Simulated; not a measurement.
**Run report: HfO$_{2}$, GW calculation**

- system: HfO$_{2}$ (Fm-3m, 3 atoms in the cell)
- method: DFT, PBE, plane waves, PAW, no spin polarisation

The structure derives from an entry of the Crystallography Open Database. Some settings of this run were made unusual or wrong on purpose. The geometry comes from this level: r2SCAN. Figures and captions count atoms from 1; the log counts them from 0 in places.

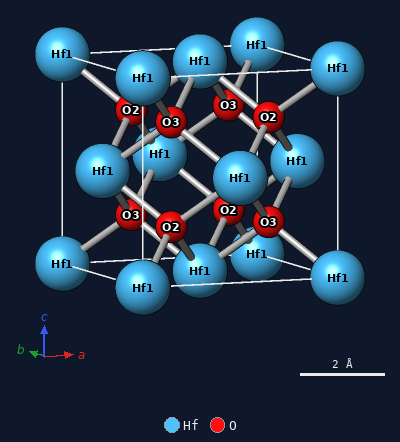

**Figure 1.** The input geometry (ball-and-stick view of the cell 4 times as large as that of the calculation, set on its symmetry axes, seen slightly off an axis; atoms are numbered from 1 in the order of the input).

**Input file**
```yaml
crystal:
  lattice:
    - [0.0, 2.529182319, 2.529182319]
    - [2.529182319, 0.0, 2.529182319]
    - [2.529182319, 2.529182319, 0.0]
  atoms:
    - { symbol: Hf, position: [0.0, 0.0, 0.0] }
    - { symbol: O, position: [0.25, 0.25, 0.25] }
    - { symbol: O, position: [0.75, 0.75, 0.75] }
kpoints:
  mp_grid: { grid: [4, 4, 4] }
hamiltonian:
  xc: pbe
scf:
  occupations: { method: fixed }
gw:
  n_empty_bands: 8
  ecut_chi: 80
  qp_bands: [v1, c1]
  qp_kpoints: band_edges
  screening: { model: contour_deformation }
```

Command:
```bash
dft run input.yaml --threads 4 --pin off --max-ram 3686MiB --backend cpu --events-out ev --progress --plain --runs-dir out
```

**The program's output**
```
Engine: dft, x86_64-unknown-linux-gnu
Pseudopotentials: kind: paw
Pseudopotential: Hf, paw, valence charge 26, recommended cutoff 420 eV (normal), Hf.paw
Pseudopotential: O, paw, valence charge 6, recommended cutoff 420 eV (normal), O.paw
Functional definition: PBE
  parameter kappa = 0.804
  parameter beta = 0.06672455060314922
  exchange = pbe_x(kappa = kappa, mu = beta*pi^2/3)
  correlation = pbe_c(beta = beta)
Crystal: 3 atoms, lattice volume = 32.357 Å³
Basis set: ecut = 420 eV, 609 PW (Γ)
Bands: 23, of which v1, the nominal top of the filled ones, is band 19 counted from 1 (18 counted from 0)
Symmetry: 48 space group operations
Space group: Fm-3m (ITA 225), of the structure as read, at distance tolerance 3.2e-5 Å
k-points: 8 of 64
Non-local potential: Hf, projectors of the file, l = 0: 3, l = 1: 2, l = 2: 2, l = 3: 3
Non-local potential: O, projectors of the file, l = 0: 2, l = 1: 2, l = 2: 1
PAW form: soft (Blöchl's): semilocal exchange-correlation on the pseudo side does not see the compensation charge
PAW one-centre angular grid: Hf, 590 points (default); XC on 64 Gauss nodes
PAW one-centre angular grid: O, 110 points (default); XC on 64 Gauss nodes
Initial density: superposition of atomic densities (neutral atoms: chi_scale 0, normalization atom), corrected by the library's trained network
Initial wavefunctions: pseudopotential atomic-orbital guess
Functional: x = pbe(κ = 0.804, μ = 0.2195149727645171), c = pbe(β = 0.06672455060314922)
SCF iter   1: F=—  HF=-16861.394729 eV  |F-HF|=—  |Δ(HF+E_count)|=         —  Δρ=2.49e-3  dr2=1.42e-3  ethr=1.77e-3  ⟨swp⟩=4.0  Hψ=601  notcnv=0  defer=16
preconditioner: auto → none  [insulator: Δε(μ)=3.820 eV  Ē_g=18.318 eV  n_scr=14 (ndim 8)  ℏωp=39.2 eV  f_vac=0.062  ε∞_Penn≈5.6]
SCF iter   2: F=—  HF=-16861.395714 eV  |F-HF|=—  |Δ(HF+E_count)|=   9.85e-4  Δρ=1.83e-3  dr2=7.30e-4  ethr=3.73e-6  ⟨swp⟩=2.1  Hψ=390  notcnv=0  defer=16
SCF iter   3: F=—  HF=-16861.395657 eV  |F-HF|=—  |Δ(HF+E_count)|=   5.72e-5  Δρ=7.21e-4  dr2=6.72e-5  ethr=1.92e-6  ⟨swp⟩=2.0  Hψ=284  notcnv=0  defer=16
SCF iter   4: F=—  HF=-16861.395843 eV  |F-HF|=—  |Δ(HF+E_count)|=   1.86e-4  Δρ=8.45e-5  dr2=1.58e-6  ethr=1.77e-7  ⟨swp⟩=2.0  Hψ=323  notcnv=0  defer=12
SCF iter   5: F=—  HF=-16861.395842 eV  |F-HF|=—  |Δ(HF+E_count)|=   8.80e-7  Δρ=5.39e-5  dr2=6.38e-7  ethr=4.15e-9  ⟨swp⟩=2.0  Hψ=328  notcnv=0  defer=13
SCF iter   6: F=—  HF=-16861.395842 eV  |F-HF|=—  |Δ(HF+E_count)|=   1.00e-7  Δρ=2.76e-5  dr2=1.27e-7  ethr=1.68e-9  ⟨swp⟩=2.0  Hψ=198  notcnv=0  defer=13
SCF iter   7: F=-16861.395842 eV  HF=-16861.395842 eV  |F-HF|=2.02e-8  |Δ(HF+E_count)|=   3.07e-8  Δρ=1.07e-5  dr2=2.99e-8  ethr=2.63e-10  ⟨swp⟩=5.8  Hψ=615  notcnv=0
SCF 1 converged in 7 iterations: F = -16861.395842 eV  dr2 = 2.99e-8
  greatest PAW one-centre occupation: 0.999 electrons in one spin orbital (limit 2), on the Hf atom at site 0 (counted from 0), in its partial waves of l = 3
```

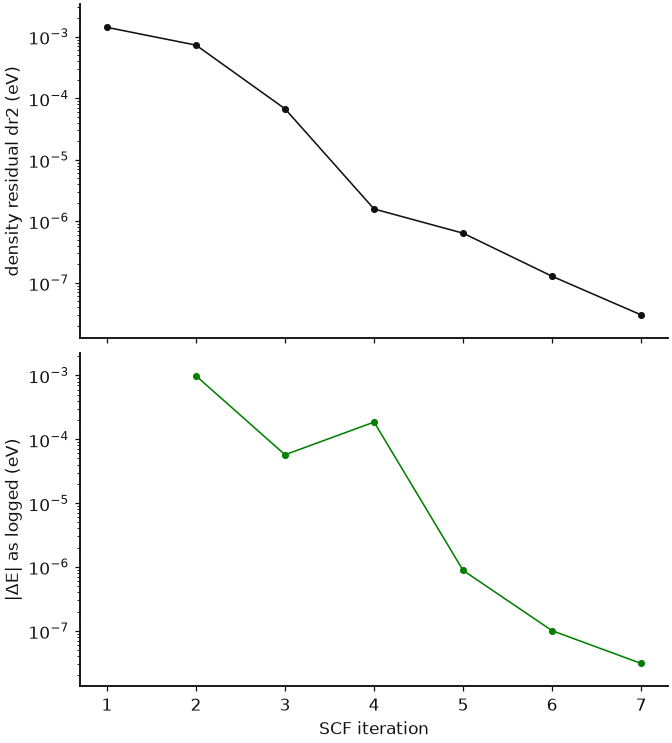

**Figure 2.** Convergence of the self-consistent field: density residual dr2 and size of the energy change against the SCF iteration. The residual falls at every step.

```
NSCF: frozen V_eff on 8 k-points
G₀W₀ screening: q 1/8
G₀W₀ screening: q 2/8 (q-point 5)
G₀W₀ screening: q 3/8 (q-point 6)
G₀W₀ screening: q 4/8 (q-point 2)
G₀W₀ screening: q 5/8 (q-point 4)
G₀W₀ screening: q 6/8 (q-point 8)
G₀W₀ screening: q 7/8 (q-point 3)
G₀W₀ screening: q 8/8 (q-point 7)
G₀W₀ self-energy: k 1/5
G₀W₀ self-energy: k 2/5
G₀W₀ self-energy: k 3/5
G₀W₀ self-energy: k 4/5
G₀W₀ self-energy: k 5/5
NSCF: frozen V_eff on 1 k-points
SCF converged after 7 iterations
Free energy (F): -16861.395842 eV
Harris-Foulkes:  -16861.395842 eV  (|F-HF|=2.02e-8)
Internal energy: -16861.395842 eV  (E = F + TS)
E sigma→0 (E₀):  -16861.395842 eV
Fermi energy:    16.200596 eV
--- Per-component energies (eV) ---
  E_band       = 59.431608
  E_kinetic    = 772.950340
  E_local      = -5715.827969  (includes V_loc(G=0)·N_el)
  E_nonlocal   = -1147.128310
  E_hartree    = 2624.972436
  E_xc         = -448.168056
  E_vxc        = -455.387305  (∫ρ·V_xc dr)
  E_paw        = -7242.920967  (= ΣΔE_a)
  E_vpaw       = 1354.887275  (= ΣTr[D̂ρ^β])
  E_aug_tail   = 0.005007  (compensation charges beyond the density's cutoff)
  E_ewald      = -5705.278323
  E_smearing   = -0.000000  (= −TS)
  E_closure    = -0.000000  (closes the sum)
  Σ components = -16861.395842   (vs F -16861.395842, Δ=0.00e0)
--- Band table (eV; the first three rows and the last of 8) ---
  k-point 0: bands = ["-44.8013", "-13.3430", "-13.3430", "-13.3430", "-2.6197", "0.2659", "5.3126", "5.3126", "5.3126", "5.3810", "5.3810", "5.3810", "5.5920", "10.7619", "10.7619", "10.7619", "15.5802", "15.5802", "15.5802", "20.0976", "20.0976", "22.0375", "26.7187"]
  k-point 1: bands = ["-44.7940", "-13.5810", "-13.3694", "-13.3694", "-1.9145", "-0.1728", "5.3225", "5.3225", "5.3293", "5.3634", "5.3634", "5.3815", "5.4600", "11.2976", "11.2976", "12.2037", "14.1996", "14.7643", "14.7643", "20.8259", "20.8259", "23.2727", "25.4907"]
  k-point 2: bands = ["-44.7866", "-13.8012", "-13.3956", "-13.3956", "-1.3887", "-0.3102", "5.3224", "5.3224", "5.3469", "5.3598", "5.3598", "5.3820", "5.3995", "11.8049", "11.8049", "13.0880", "13.4633", "14.3531", "14.3531", "20.8336", "20.8336", "23.2578", "25.2344"]
  k-point 7: bands = ["-44.7818", "-13.6544", "-13.6544", "-13.4752", "-0.6571", "-0.6571", "5.3386", "5.3405", "5.3438", "5.3478", "5.3478", "5.3716", "5.3716", "10.8606", "11.0619", "13.5932", "13.5932", "14.7459", "15.9892", "21.0402", "21.3923", "23.3440", "23.3440"]
--- G₀W₀: contour deformation, 5 samples at zero and on the imaginary axis and 1 off it, 64 q-points, 8 empty bands' worth ---
  eigenvalues of the whole cell's RPA ε∞ on this k-mesh (on a slab, of 1 + 4πα/V) = 4.8738, 4.8738, 4.8738; static W/v taken at q = 0 is 0.205180
  bands read: the sum over 27 bands ends inside a degenerate multiplet in 5 slots, whose members it reads at an even weight; the widest, k=0: bands 26 to 28 (counted from 1) at 2/3 each
  gw.qp_kpoints: band_edges: 5 of 8 stored k-points solved, in 1 pass; an edge of the gap read off the rows below is read off those points alone
    valence top: of the k-points left out ik 4 came nearest to being solved in a further pass, in band 19 (counted from 1, as in the quasiparticle table): it holds the edge there only if its correction is more favourable than any solved in that band by at least 1.206 eV; those differ by 0.090 eV
    conduction bottom: of the k-points left out ik 4 came nearest to being solved in a further pass, in band 20 (counted from 1, as in the quasiparticle table): it holds the edge there only if its correction is more favourable than any solved in that band by at least 0.717 eV; those differ by 0.185 eV
    ik  band        ε_KS         Σx   Σc(E_QP)       V_xc       Z   E_QP_lin       E_QP  E_QP is
     0    19     15.5802   -27.0011     5.2646   -21.7504  0.7663    15.5941    15.5941  root
     0    20     20.0976   -10.9853    -3.7815   -16.9322  0.8192    22.3199    22.2631  root
     3    19     15.4881   -27.0020     5.3119   -21.7522  0.7649    15.5501    15.5502  root
     3    20     20.7199   -12.0519    -3.6457   -17.8524  0.8087    22.9346    22.8748  root
     5    19     15.4518   -26.8729     5.2905   -21.6770  0.7649    15.5463    15.5465  root
     5    20     20.5461   -11.2928    -3.7219   -17.1102  0.8150    22.6956    22.6417  root
     6    19     16.2006   -27.5981     5.1935   -22.5088  0.7689    16.3046    16.3048  root
     6    20     20.0035   -10.7903    -3.4611   -16.2324  0.8186    22.0268    21.9844  root
     7    19     15.9892   -27.4301     5.2247   -22.2763  0.7678    16.0600    16.0600  root
     7    20     21.0402   -12.4481    -3.5382   -18.0632  0.8019    23.1733    23.1171  root
```

**What the run reported**

```csv
quantity,value
outcome,converged
space group (tolerance 0.01 Å),Fm-3m (225)
electrons treated,38
free energy,−16861.3958 eV
Fermi energy,16.201 eV
gap on the k-point mesh,3.80 eV
quasiparticle gap on the mesh,5.68 eV
hardware,"4 threads of Intel Xeon (Granite Rapids), 64 GiB of memory available, shared host"
wall time,0.96 s (CPU time 2.5 s)
peak memory,0.33 GiB
```

**What went wrong**

Some settings of this run were drawn to be unusual or wrong. It converged; results that depend on the unusual settings are not reference values. The GW levels are not extrapolated in basis or mesh.
